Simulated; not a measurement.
**CoCN: 6 runs along one coordinate**

System: CoCN (R3m, 3 atoms in the cell).
Method: Kohn-Sham DFT of a periodic cell, PBEsol, built-in PAW, spin-polarised.

The 6 runs differ only in the geometry, by a strain of the cell at fixed fractional positions. Against run 4, the strain is εzz = η. The structure derives from a Materials Project entry.

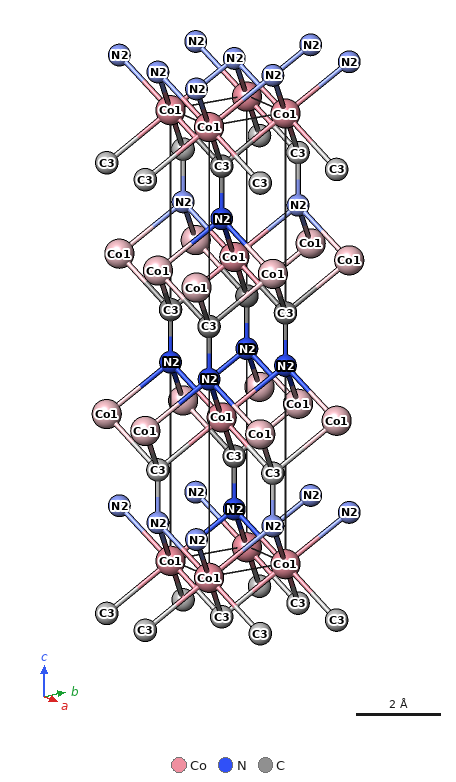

Figure 1. The structure of run 4 (ball-and-stick view of the cell 3 times as large as that of the calculation, set on its symmetry axes, seen slightly off an axis; neighbours outside the cell are drawn fainter; atoms are numbered from 1 in the order of the input).

### Input of run 4
```yaml
crystal:
  lattice:
    - [1.40198823, 0.809438282, 3.6431081782]
    - [-1.40198823, 0.809438282, 3.6431081782]
    - [0.0, -1.618876564, 3.6431081782]
  atoms:
    - { symbol: Co, position: [0.002505, 0.002505, 0.002505], spin: 2.0 }
    - { symbol: "N", position: [0.561834, 0.561834, 0.561834] }
    - { symbol: C, position: [0.44487767, 0.44487767, 0.44487767] }
hamiltonian:
  xc: pbesol
  pseudopotentials: { kind: paw }
magnetization:
  spin_polarized: true
kpoints:
  mp_grid: { grid: [9, 9, 9] }
scf:
  occupations: { method: fermi_dirac, width: 0.05 }
output:
  forces: true
  stress: true
  eigenvalues: true
```

Command:
```bash
dft run input.yaml --threads 2 --pin off --max-ram 5632MiB --backend cpu --events-out ev --progress --plain --runs-dir out
```

Run 3 differs from it as follows:
```diff
-    - [1.40198823, 0.809438282, 3.6431081782]
-    - [-1.40198823, 0.809438282, 3.6431081782]
-    - [0.0, -1.618876564, 3.6431081782]
+    - [1.40198823, 0.809438282, 3.5709674222]
+    - [-1.40198823, 0.809438282, 3.5709674222]
+    - [0.0, -1.618876564, 3.5709674222]
```

### Results, with one run withheld

| run | strain parameter η (%) | free energy per atom, from the lowest run given (meV) | pressure (GPa) |
| --- | --- | --- | --- |
| 1 | −4.9505 | 26.74 | 10.31 |
| 2 | −2.9703 | 0.00 | −0.52 |
| 3 | −1.9802 | ? | ? |
| 4 | 0.0000 | 5.43 | −14.26 |
| 5 | 0.9901 | 17.93 | −18.25 |
| 6 | 2.9703 | 56.98 | −25.40 |

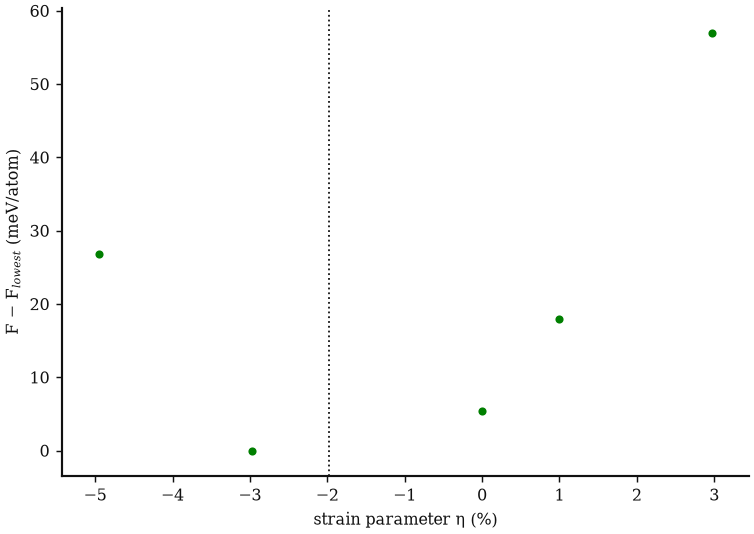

Figure 2. Free energy per atom of the runs given; the dotted line marks run 3.

Estimate the energy of run 3 from the others.

A cubic polynomial in the coordinate, fitted to the 5 runs given, misses them by at most 0.02 meV per atom. With x = η + 0.7921, it reads F = −0.93367 + 5.8669 x + 2.7594 x² − 0.06053 x³ (meV per atom). At run 3 it gives −3.91 meV per atom, and the run itself gives −3.86. The fit has its minimum at η = −1.8204 %.

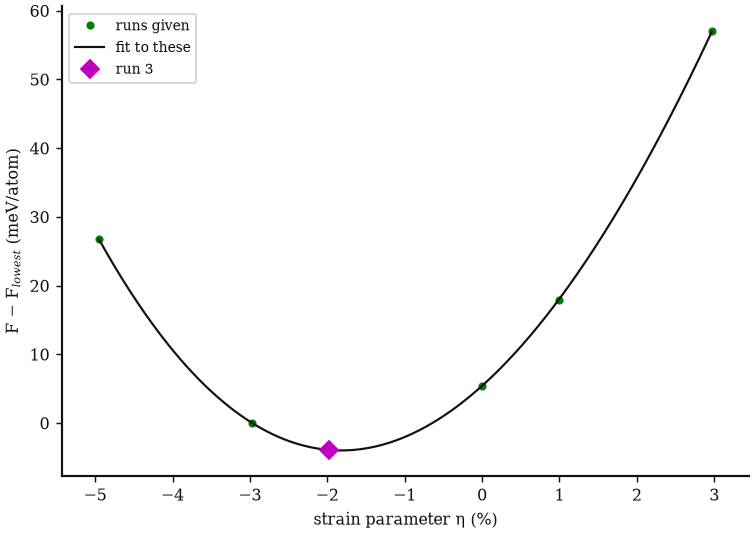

Figure 3. The fit and the withheld run.

### Output, shortened to warnings, some set-up lines, iterations and results (run 3)
```
WARN: the starting moments were not kept: the SCF closed with an absolute magnetisation of 2.7e-6 μB, where they sum to 2 μB in size (1 site). That is at most 0.1 of that sum. Measured as dr2_m measures the in/out step, that magnetisation stands 3.7e-12 eV from none, at or under the dr2_threshold of 1.0e-7 eV: it is no larger than a step whose dr2_m would equal this threshold. The system may hold …
Basis set: ecut = 420 eV, 497 PW (Γ), exchange–correlation on 54×54×54 points (8 copies of the dense FFT grid, shifted against one another)
Symmetry: 6 space group operations
k-points: 85 of 729 (time reversal used)
Initial density: superposition of atomic densities (chi_scale 0.1, normalization cell, long waves kept (reshape's long-wave potential 0.02 eV rms))
[...]
SCF iter   1: F=—  HF=-5716.652017 eV  |F-HF|=—  |Δ(HF+E_count)|=         —  Δρ=1.07e-1 (↑1.07e-1 ↓8.70e-2)  dr2=1.77e0  dr2_m=1.57e0  M=0.976 μB ∫|m|=1.019 μB  β_m=0.30  …
SCF iter   2: F=—  HF=-5716.594524 eV  |F-HF|=—  |Δ(HF+E_count)|=   5.75e-2  Δρ=1.07e-1 (↑8.73e-2 ↓1.07e-1)  dr2=1.11e0  dr2_m=1.83e0  M=0.658 μB ∫|m|=0.704 μB  β_m=0.65  …
SCF iter   3: F=—  HF=-5717.408511 eV  |F-HF|=—  |Δ(HF+E_count)|=   8.14e-1  Δρ=9.25e-2 (↑9.25e-2 ↓6.85e-2)  dr2=6.83e-1  dr2_m=1.31e0  M=0.235 μB ∫|m|=0.305 μB  β_m=0.82  …
SCF iter   4: F=—  HF=-5717.861916 eV  |F-HF|=—  |Δ(HF+E_count)|=   4.53e-1  Δρ=9.30e-2 (↑4.56e-2 ↓9.30e-2)  dr2=3.62e0  dr2_m=3.80e-1  M=0.047 μB ∫|m|=0.091 μB  β_m=0.82  …
SCF iter   5: F=—  HF=-5717.555616 eV  |F-HF|=—  |Δ(HF+E_count)|=   3.06e-1  Δρ=2.86e-2 (↑2.86e-2 ↓2.58e-2)  dr2=6.94e-1  dr2_m=1.62e-2  M=-0.016 μB ∫|m|=0.017 μB  β_m=0.67  …
SCF iter   6: F=—  HF=-5717.394724 eV  |F-HF|=—  |Δ(HF+E_count)|=   1.61e-1  Δρ=6.08e-3 (↑6.08e-3 ↓2.40e-3)  dr2=7.96e-3  dr2_m=2.31e-3  M=0.006 μB ∫|m|=0.019 μB  β_m=0.69  …
SCF iter   7: F=—  HF=-5717.393134 eV  |F-HF|=—  |Δ(HF+E_count)|=   1.59e-3  Δρ=7.77e-4 (↑5.83e-4 ↓7.77e-4)  dr2=3.79e-4  dr2_m=3.38e-5  M=-0.001 μB ∫|m|=0.004 μB  β_m=0.70  …
SCF iter   8: F=—  HF=-5717.393176 eV  |F-HF|=—  |Δ(HF+E_count)|=   4.20e-5  Δρ=4.03e-4 (↑2.10e-4 ↓4.03e-4)  dr2=2.23e-5  dr2_m=1.52e-5  M=-0.001 μB ∫|m|=0.002 μB  β_m=0.72  …
SCF iter   9: F=—  HF=-5717.393199 eV  |F-HF|=—  |Δ(HF+E_count)|=   2.31e-5  Δρ=7.30e-5 (↑7.30e-5 ↓5.59e-5)  dr2=7.24e-7  dr2_m=8.06e-7  M=-0.000 μB ∫|m|=0.001 μB  β_m=0.86  …
SCF iter  10: F=—  HF=-5717.393201 eV  |F-HF|=—  |Δ(HF+E_count)|=   1.82e-6  Δρ=2.86e-5 (↑1.44e-5 ↓2.86e-5)  dr2=2.30e-7  dr2_m=4.33e-8  M=-0.000 μB ∫|m|=0.000 μB  β_m=0.93  …
SCF iter  11: F=—  HF=-5717.393201 eV  |F-HF|=—  |Δ(HF+E_count)|=   7.53e-8  Δρ=3.21e-6 (↑3.21e-6 ↓2.12e-6)  dr2=6.63e-10  dr2_m=1.27e-9  M=0.000 μB ∫|m|=0.000 μB  β_m=0.97  …
SCF iter  12: F=—  HF=-5717.393201 eV  |F-HF|=—  |Δ(HF+E_count)|=  8.48e-10  Δρ=8.58e-7 (↑8.58e-7 ↓5.89e-7)  dr2=2.32e-10  dr2_m=8.88e-11  M=0.000 μB ∫|m|=0.000 μB  β_m=0.96  …
SCF iter  13: F=-5717.393201 eV  HF=-5717.393201 eV  |F-HF|=9.91e-11  |Δ(HF+E_count)|=  4.18e-11  Δρ=3.91e-7 (↑2.28e-7 ↓3.91e-7)  dr2=1.19e-10  dr2_m=8.65e-12  M=0.000 μB …
SCF 1 converged in 13 iterations: F = -5717.393201 eV  dr2 = 1.19e-10
WARN: the starting moments were not kept: the SCF closed with an absolute magnetisation of 2.7e-6 μB, where they sum to 2 μB in size (1 site). That is at most 0.1 of that sum. Measured as dr2_m measures the in/out step, that magnetisation stands 3.7e-12 eV from none, at or under the dr2_threshold …
SCF converged after 13 iterations
Magnetization: 0.0000 μB (13.0000 up, 13.0000 down)
Absolute magnetization: 0.0000 μB (∫|ρ↑−ρ↓|, with the PAW one-centre terms)
Spin contamination: 0.0000 ħ² per cell (⟨S²⟩ above its minimum at these occupations)
Per-site moments (μB) at R_I (Å): [(4.782547316024752e-7, 0.8191035449177908), (7.950656013676383e-7, 0.5168384647594645), (-3.1235718968494456e-7, 0.5168384647594645)]
Free energy (F): -5717.393201 eV
Harris-Foulkes:  -5717.393201 eV  (|F-HF|=9.91e-11)
Internal energy: -5717.382551 eV  (E = F + TS)
E sigma→0 (E₀):  -5717.387876 eV
Entropy (-TS):   -0.010650 eV (-3.550 meV/atom)
Fermi energy:    13.802136 eV
--- Per-component energies (eV) ---
  E_band       = -287.748097
  E_kinetic    = 672.255833
  E_local      = -3692.748176  (includes V_loc(G=0)·N_el)
  E_nonlocal   = 529.875422
  E_hartree    = 1525.772065
  E_xc         = -263.693693
  E_vxc        = -338.208627  (∫ρ·V_xc dr)
  E_paw        = -1699.150775  (= ΣΔE_a)
[...]
```

The program warns: some starting moments were not kept.

Run times: 6 timed runs behind this (PBEsol single point; inputs of 3 atoms) needed 13 to 15 s of wall time each (median 15 s), on 2 threads of Intel Xeon at 2.5 GHz (Skylake/Cascade Lake). The hosts were shared, so the times are rough. The program was a development build.
